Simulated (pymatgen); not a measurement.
# X-ray and neutron powder patterns of In₂NiS₄

In₂NiS₄ in the cubic space group Fd3̄m; a = 10.520 Å. Both patterns were computed from this one structure by kinematic theory, for X-rays of 0.4959 Å and neutrons of 1.622 Å (nuclear scattering alone). The axis d doesn’t depend on the wavelength, so lines of the same planes stand at the same place.

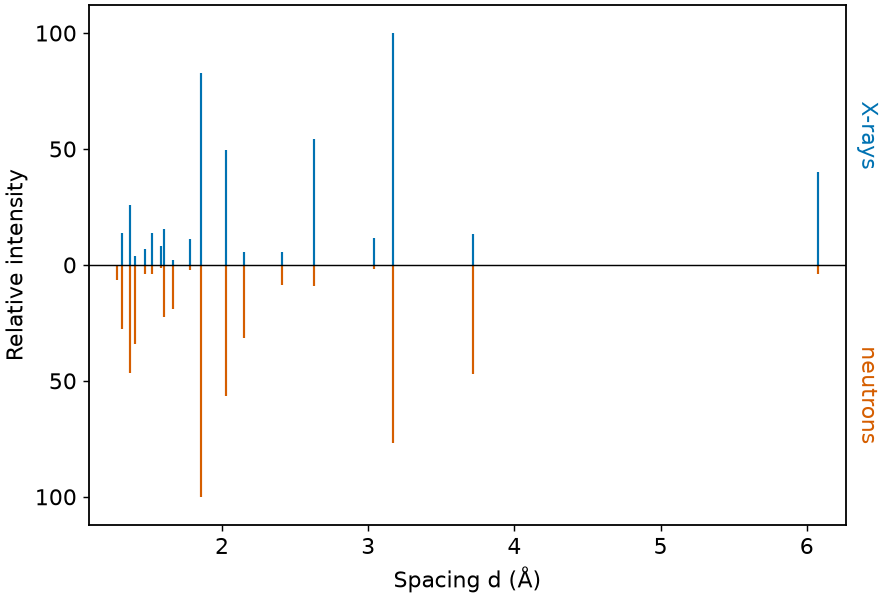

In the range that both cover, (311) (d = 3.172 Å) is the strongest line with X-rays and (440) (d = 1.860 Å) with neutrons. (220) goes from 13 % with X-rays to 47 % with neutrons. (400) goes from 54 % with X-rays to 9 % with neutrons. X-rays scatter from electrons, so In with 49 of them outweighs S with 16, and the atoms' scattering falls off towards small d. Neutrons scatter from nuclei, without such a fall-off, and with scattering lengths that have nothing to do with the number of electrons: 4.1 fm for In, 10.3 fm for Ni and 2.8 fm for S. Both patterns are scaled to their strongest line in the range shown; lines under about 1 % are missing.

Run times and hardware (pymatgen, In2NiS4), all on 1 thread of Arm Neoverse V1, shared host:

| run | wall time |
| --- | --- |
| X-ray powder pattern | 1.6 s |
| neutron powder pattern | 1.6 s |
